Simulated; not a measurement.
# Tc of Nb2InC (P6_3/mmc) from its phonons, part 2 of 2

Wanted: λ, ω_log and Tc of Nb2InC (P6_3/mmc). The cell shown first is a relaxed one, from steps not shown here.

DFT PBEsol, scalar-relativistic, plane waves, PAW; PAW set soft_1.

So far, coupling constant λ: step 2 (coupling and resistivity: q 3×3×1, k 9×9×2, scattering …) 0.339. Also log mean phonon energy ħω_log (meV): step 2 24.7.

## (3) Resistivity: scattering mesh 24×24×8

The next rung changes the scattering mesh, which samples the Fermi surface.

The input, input.yaml:

```yaml
crystal:
  lattice:
    - [3.1545508859, 0.0, 0.0]
    - [-1.577275443, 2.7319212047, 0.0]
    - [0.0, 0.0, 14.3507353683]
  atoms:
    - { symbol: Nb, position: [0.6666666667, 0.3333333333, 0.9172192986] }
    - { symbol: Nb, position: [0.3333333333, 0.6666666667, 0.0827807014] }
    - { symbol: Nb, position: [0.3333333333, 0.6666666667, 0.4172192986] }
    - { symbol: Nb, position: [0.6666666667, 0.3333333333, 0.5827807014] }
    - { symbol: In, position: [0.6666666667, 0.3333333333, 0.25] }
    - { symbol: In, position: [0.3333333333, 0.6666666667, 0.75] }
    - { symbol: C, position: [0.0, 0.0, 0.0] }
    - { symbol: C, position: [0.0, 0.0, 0.5] }
kpoints:
  mp_grid: { grid: [9, 9, 2] }
hamiltonian:
  xc: pbesol
  pseudopotentials: { kind: paw, paw: { folder: soft_1 }, xc_functional: pbe }
scf:
  occupations: { method: methfessel_paxton, width: 0.2 }
output:
  eigenvalues: true
phonons:
  method: dfpt
  qmesh: [3, 3, 1]
  temperatures: { t_max: 1000, t_step: 50 }
  qpath:
    path:
      - [[0.0, 0.0, 0.0], [0.5, 0.0, 0.0], [0.33333333, 0.33333333, 0.0], [0.0, 0.0, 0.0], [0.0, 0.0, 0.5], [0.5, 0.0, 0.5], [0.33333333, 0.33333333, 0.5], [0.0, 0.0, 0.5]]
      - [[0.5, 0.0, 0.5], [0.5, 0.0, 0.0]]
      - [[0.33333333, 0.33333333, 0.5], [0.33333333, 0.33333333, 0.0]]
    npoints: 10
  electrical_resistivity:
    mesh: [24, 24, 8]
    temperatures: [20.0, 50.0, 80.0, 100.0, 150.0, 200.0, 273.0, 300.0, 400.0, 500.0, 600.0, 800.0]
  superconductivity: { mesh: [24, 24, 8] }
```

Launch:

```console
dft run input.yaml --threads 8 --pin off --max-ram 20480MiB --backend cpu --events-out ev --progress --plain --runs-dir out
```

Numbers of over 12 decimals in the logs are rounded to 6 here.

What it wrote:

```text
[...]
Crystal: 8 atoms, lattice volume = 123.674 Å³
Basis set: ecut = 420 eV, 2399 PW (Γ), exchange–correlation on 48×48×192 points (8 copies of the dense FFT grid, shifted against one another)
Bands: 52, of which v1, the nominal top of the filled ones, is band 43 counted from 1 (42 counted from 0)
Symmetry: 24 space group operations
k-points: 24 of 162
[...]
SCF iter   1: F=—  HF=-29535.281835 eV  |F-HF|=—  |Δ(HF+E_count)|=         —  Δρ=9.70e-2  dr2=1.78e1  ethr=3.10e-3  ⟨swp⟩=5.6  Hψ=4722  notcnv=0
[...]
SCF iter  11: F=-29530.379295 eV  HF=-29530.379295 eV  |F-HF|=7.28e-12  |Δ(HF+E_count)|=  7.28e-12  S|Δr|=    0.00e0  Δρ=6.69e-8  dr2=7.14e-12  ethr=1.00e-12  ⟨swp⟩=11.4  Hψ=5688  notcnv=0
SCF 1 converged in 11 iterations: F = -29530.379295 eV  dr2 = 7.14e-12
[...]
NSCF: frozen V_eff on 24 k-points
[...]
SCF iter   1: F=—  HF=-29535.281835 eV  |F-HF|=—  |Δ(HF+E_count)|=         —  Δρ=9.70e-2  dr2=1.78e1  ethr=3.10e-3  ⟨swp⟩=5.6  Hψ=4722  notcnv=0
[...]
SCF iter  11: F=-29530.379295 eV  HF=-29530.379295 eV  |F-HF|=1.82e-11  |Δ(HF+E_count)|=  7.28e-12  S|Δr|=    0.00e0  Δρ=6.67e-8  dr2=7.16e-12  ethr=1.00e-12  ⟨swp⟩=3.0  Hψ=2774  notcnv=0
SCF 2 converged in 11 iterations: F = -29530.379295 eV  dr2 = 7.16e-12
[...]
SCF converged after 11 iterations
[...]
Free energy (F): -29530.379295 eV
[...]
Internal energy: -29530.395733 eV  (E = F + TS)
E sigma→0 (E₀):  -29530.383405 eV
Entropy (-TS):   0.016438 eV (2.055 meV/atom)
Fermi energy:    16.528045 eV
[...]
--- Band table (eV; the first three rows and the last of 24) ---
  k-point 0: bands = [... 39 lower, 15.6209, 15.9391, 15.9391, 15.9460, 15.9460, 17.4085, 17.4085, 17.5238, ... 5 higher]
  k-point 1: bands = [... 39 lower, 15.5521, 15.9428, 15.9428, 15.9428, 15.9428, 17.4647, 17.4647, 17.4647, ... 5 higher]
  k-point 2: bands = [... 39 lower, 15.4752, 15.5718, 15.7782, 16.1614, 16.1767, 16.8087, 17.2137, 17.2834, ... 5 higher]
  k-point 23: bands = [... 39 lower, 14.3736, 15.1165, 15.1165, 15.8007, 15.8007, 16.9338, 16.9338, 18.3967, ... 5 higher]
[...]
ASR residual: 2.744e-5 → 0.000e0 eV/Å²; symmetrization residual: 7.774e-7 eV/Å²
[...]
--- Phonons (arbitrary-q DFPT): 3 irreducible q on the 3×3×1 mesh ---
[...]
interpolated dispersion: 93 rows × 24 modes
[...]
--- Electrical resistivity: potentials and phonons of a 3×3×1 supercell ---
[...]
at the Fermi level of each mesh (of a tensor a third of its trace):
[...]
24×24×8                     1.7343              4.2057    0.3291    0.3500          24.492
        12×12×4                     1.7505              4.2351    0.3329    0.3537          24.712
  resistivity on the deck's mesh, µΩ·cm:
[...]
20.00     1.1955e-2              no     7.3361e-3     7.3361e-3     2.1193e-2       2.3120e-2         1.3230e-2
     50.00     5.7517e-1              no     4.3810e-1     4.3810e-1     8.4930e-1       8.1009e-1         5.7972e-1
     80.00      2.4101e0              no      1.8611e0      1.8611e0      3.5080e0        2.8748e0          2.3905e0
    100.00      4.0902e0              no      3.1601e0      3.1601e0      5.9506e0        4.5787e0          4.0452e0
    150.00      8.7058e0              no      6.7100e0      6.7100e0      1.2697e1        9.1239e0          8.6000e0
    200.00      1.3410e1              no      1.0315e1      1.0315e1      1.9599e1        1.3790e1          1.3247e1
    273.00      2.0291e1              no      1.5575e1      1.5575e1      2.9724e1        2.0667e1          2.0040e1
    300.00      2.2828e1              no      1.7509e1      1.7509e1      3.3467e1        2.3211e1          2.2544e1
    400.00      3.2145e1             yes      2.4590e1      2.4590e1      4.7255e1        3.2583e1          3.1739e1
    500.00      4.1343e1             yes      3.1566e1      3.1566e1      6.0898e1        4.1875e1          4.0820e1
    600.00      5.0455e1             yes      3.8480e1      3.8480e1      7.4405e1        5.1109e1          4.9821e1
    800.00      6.8490e1              no      5.2235e1      5.2235e1      1.0100e2        6.9478e1          6.7655e1
[...]
vibrations of 9 cells: unjudged by the run; compare a larger repeat
[...]
--- Superconductivity: potentials and phonons of a 3×3×1 supercell ---
           mesh         λ    ħω_log (meV)  μ* declared at (meV)
        24×24×8    0.3291          24.492               34.594
        12×12×4    0.3329          24.712               34.990
  λ by the species' shares of the modes' patterns: Nb 0.2112, In 0.0753, C 0.0425
[...]
0.08      0.624         0.633         0.559         0.560         0.631         0.632          0.631
      0.10      0.315         0.319         0.279         0.281         0.331         0.332          0.331
      0.12      0.133         0.134         0.120         0.121         0.154         0.155          0.154
      0.13      0.079         0.080    none_found    none_found    none_found         0.101     none_found
      0.14      0.043         0.044    none_found    none_found    none_found    none_found     none_found
      0.16      0.009         0.010    none_found    none_found    none_found    none_found     none_found
      0.20      0.000         0.000    none_found    none_found    none_found    none_found     none_found
  none_found: no transition down to 0.1 K
[...]
vibrations of 9 cells: unjudged by the run; compare a larger repeat
[...]
```

Elapsed: 21 min, on 8 threads of Arm Neoverse V1, shared host; peak memory 9.6 GiB.

This step gave:

```
resistivity at 300 K                 : 22.83 μΩ cm, mean of the axes
coupling constant λ                  : 0.3291
density of states at the Fermi level : 1.734 states/eV a spin and cell
log mean phonon energy ħω_log        : 24.49 meV
transport coupling constant λ_tr     : 0.3587, 0.3587, 0.3326 (xx, yy, zz)
Drude plasma energy                  : 4.6, 4.6, 3.278 eV (xx, yy, zz)
resistivity times mean free path     : 12.65, 12.65, 20.5 × 10⁻¹⁶ Ω m² (xx, yy, zz)
second-moment phonon energy ħω₂      : 34.59 meV
```

An empty cell: under 1 mK by a formula, or no transition down to the floor of the Eliashberg search. Transition temperatures:

```csv
μ*,McMillan Tc (K),Allen–Dynes Tc (K),isotropic Fermi-surface Tc (K),isotropic full bandwidth Tc (K),anisotropic Fermi-surface Tc (K),anisotropic full bandwidth Tc (K),anisotropic narrow window Tc (K)
0.08,0.624,0.633,0.559,0.56,0.631,0.632,0.631
0.1,0.315,0.319,0.279,0.281,0.331,0.332,0.331
0.12,0.133,0.134,0.12,0.121,0.154,0.155,0.154
0.13,0.0786,0.0795,-,-,-,0.101,-
0.14,0.0431,0.0436,-,-,-,-,-
0.16,0.00943,0.00952,-,-,-,-,-
0.2,-,-,-,-,-,-,-
```

The Eliashberg function α²F has structure finer than the step of the table below, so its rows give means over 5 meV, whole bins alone (the curve runs from 0.315 to 80.3 meV). Peaks (meV: height): α²F 16.7: 0.230, 23.6: 0.431, 26.1: 0.318, 33.1: 0.277, 74.6: 0.155, 77.8: 0.707, 79.0: 0.702; α²F tr 16.7: 0.236, 23.6: 0.472, 26.1: 0.317, 33.1: 0.277, 74.6: 0.183, 77.8: 0.808, 79.0: 0.736.

Table of Eliashberg function α²F by phonon energy; means over each step:

```csv
phonon energy (meV),α²F,α²F tr
5,0.00223,0.00163
10,0.0260,0.0291
15,0.0817,0.0870
20,0.0991,0.106
25,0.265,0.284
30,0.106,0.110
35,0.0591,0.0543
40,0,0
45,0,0
50,0,0
55,0,0
60,0,0
65,0,0
70,0,0
75,0.0702,0.0777
```

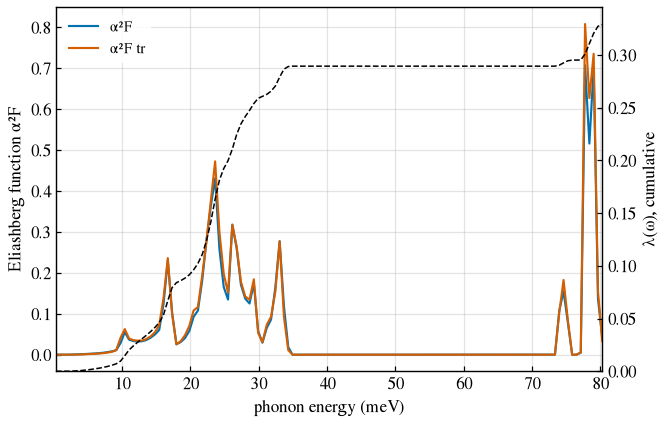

Eliashberg function α²F, plotted against phonon energy. The dashed line is the running λ.

The Eliashberg function α²F has structure finer than the step of the table below, so its rows give means over 5 meV, whole bins alone (the curve runs from 0.315 to 80.3 meV). Peaks (meV: height): α²F 23.6: 0.431, 26.1: 0.318, 77.8: 0.707, 79.0: 0.702; Nb 23.6: 0.405, 26.1: 0.291, 33.1: 0.271; In 10.4: 0.0499, 16.7: 0.187; C 74.6: 0.145, 77.8: 0.680, 79.0: 0.669.

Table of Eliashberg function α²F by phonon energy; means over each step:

```csv
phonon energy (meV),α²F,Nb,In,C
5,0.00223,0.00106,0.00111,6.2e-5
10,0.0260,0.00457,0.0212,2.6e-4
15,0.0817,0.0212,0.0595,9.9e-4
20,0.0991,0.0824,0.0141,0.00256
25,0.265,0.245,0.0165,0.00423
30,0.106,0.100,0.00388,0.00212
35,0.0591,0.0574,0.00150,1.8e-4
40,0,0,0,0
45,0,0,0,0
50,0,0,0,0
55,0,0,0,0
60,0,0,0,0
65,0,0,0,0
70,0,0,0,0
75,0.0702,0.00357,3.8e-6,0.0666
```

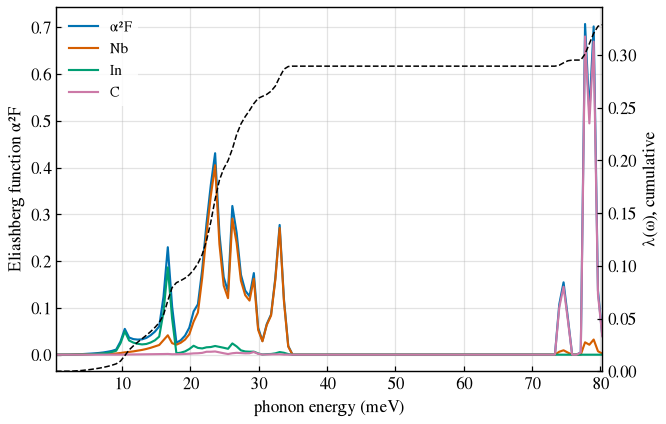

Eliashberg function α²F, plotted against phonon energy. The dashed line is the running λ.

Anisotropic full-bandwidth solution, weighted at the Fermi level. Gaps:

```csv
mu*,T (K),mean gap (meV),5 % (meV),95 % (meV),mean Z
0.1,0.0831,0.0482,0.0361,0.0601,1.33
0.1,0.166,0.0458,0.0342,0.0571,1.33
0.1,0.249,0.0368,0.0274,0.0458,1.33
0.1,0.299,0.0248,0.0184,0.0309,1.33
0.13,0.0251,0.0142,0.00967,0.0184,1.33
0.13,0.0503,0.0134,0.00912,0.0175,1.33
0.13,0.0754,0.0108,0.00726,0.014,1.33
0.13,0.0905,0.00724,0.00487,0.00946,1.33
```

The share of the Fermi-level states by lambda of a state:

```csv
lambda of a state,share of the Fermi-level states
0.2510,0
0.2590,0
0.2660,0.034
0.2740,0.0323
0.2810,0.0819
0.2890,0.0642
0.2960,0.0783
0.3040,0.0546
0.3120,0.0871
0.3190,0.0358
0.3270,0.0458
0.3340,0.0805
0.3420,0.0718
0.3490,0.0308
0.3570,0.0498
0.3650,0.0655
0.3720,0.0651
0.3800,0.0422
0.3870,0.0186
0.3950,0.0257
0.4020,3.0e-4
0.4100,0.0229
0.4170,0.0079
0.4250,0.0049
```

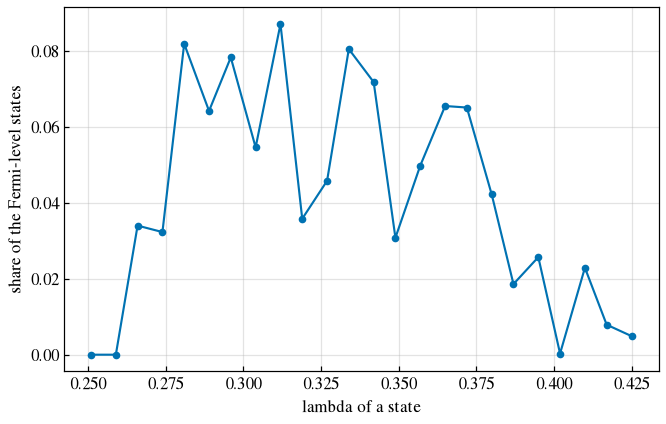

Share of the Fermi-level states against lambda of a state.

## (4) What came out

| Property | Result |
| --- | --- |
| meshes | q 3×3×1, k 9×9×2, scattering 24×24×8 |
| coupling constant λ | 0.329 |
| log mean phonon energy ħω_log | 24.5 meV |
| Allen–Dynes Tc at μ* = 0.1 | 0.319 K |
| Allen–Dynes Tc at μ* = 0.13 | 0.0795 K |
| anisotropic Eliashberg Tc at μ* = 0.1 | 0.332 K |
| anisotropic Eliashberg Tc at μ* = 0.13 | 0.101 K |

What this shows: In the last run (PBEsol, q 3×3×1, k 9×9×2, scattering 24×24×8), with λ = 0.33 and ħω_log = 24.5 meV, Tc at μ* = 0.13 is 0.079 K by McMillan's formula, 0.080 K by Allen and Dynes's and 0.10 K by the anisotropic Eliashberg equations. Measured: transition temperature: 7.5 K (Tc quoted from earlier report; quoted in “Role of surface functional groups to superconductivity in Nb2C-MXene: Experiments and density functional theory calculations”, 2022, arxiv:2201.00298). At μ* = 0.13 the calculation gives 0.10 K, far below it; λ may be underestimated on these meshes, μ* may be smaller, or the pairing may not be by phonons alone. Raising μ* from 0.10 to 0.16 lowers the Allen–Dynes value from 0.32 to 0.0095 K. The mean gap at a quarter of Tc gives 2Δ/k_B Tc = 3.26, against 3.53 in weak-coupling theory. The gap spreads from 0.0097 to 0.018 meV over nine tenths of the Fermi surface. By the run's own test λ is not converged in the fine mesh: it moves by 1 % between the two finest, and by up to 2 % in the other runs. The run's transport test calls it not converged in the mesh; ρ(300 K) moves by 2 % in the component that moves most. These meshes are coarse. Over the runs, λ takes the values 0.339 and 0.329, in the order shown. The q mesh has one point along an axis, so branches along it are rough. μ* is a typed number, phonons are harmonic, and spin fluctuations are left out; at μ* = 0.13 McMillan's formula turns 1 % in λ into about 12 % in Tc.

[Logs are printed without paths, hosts, clocks, repeated set-up lines and the standing remarks that a program may print on its own settings, such as how far it seeks lower states.]

[Hosts, paths, dates, database ids (printed as entryN), source tags and the programs' standing remarks are cut or masked in the printed files.]
